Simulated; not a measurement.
# Fe on the Ga site in GaP: how the atoms around it move

Fe on the Ga site in GaP, a crystal with space group F4̄3m: charge state −1, in a supercell of 64 atoms whose total spin moment was set to 4 μB. The atoms were relaxed with r²SCAN.

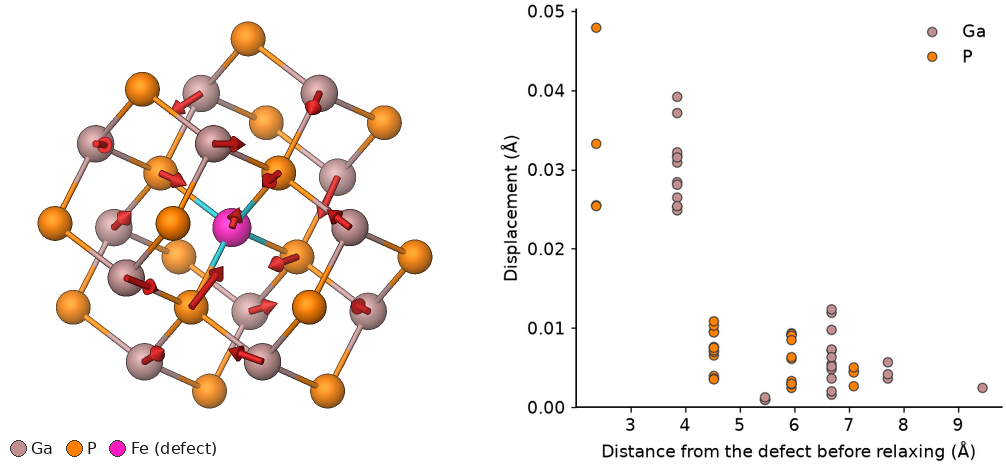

Left: the surroundings of the defect before relaxing, with arrows 31 times as long as the displacements. Right: how far each other atom moves.

The nearest neighbours of the Fe atom are four P. Their distance from it shrinks from 2.36 to 2.33 Å on average. The largest displacement of another atom is 0.05 Å; beyond 5.5 Å, half the shortest distance between a defect and its periodic image, no atom moves by more than 0.02 Å.

Cost of the run (relaxation of atoms, r2SCAN, spin-polarised, Ga31FeP32, 64 atoms, charge -1, k-mesh 1×1×1, cutoff 500 eV): 24 min of wall time on 4 threads of Arm Neoverse N1, shared host.
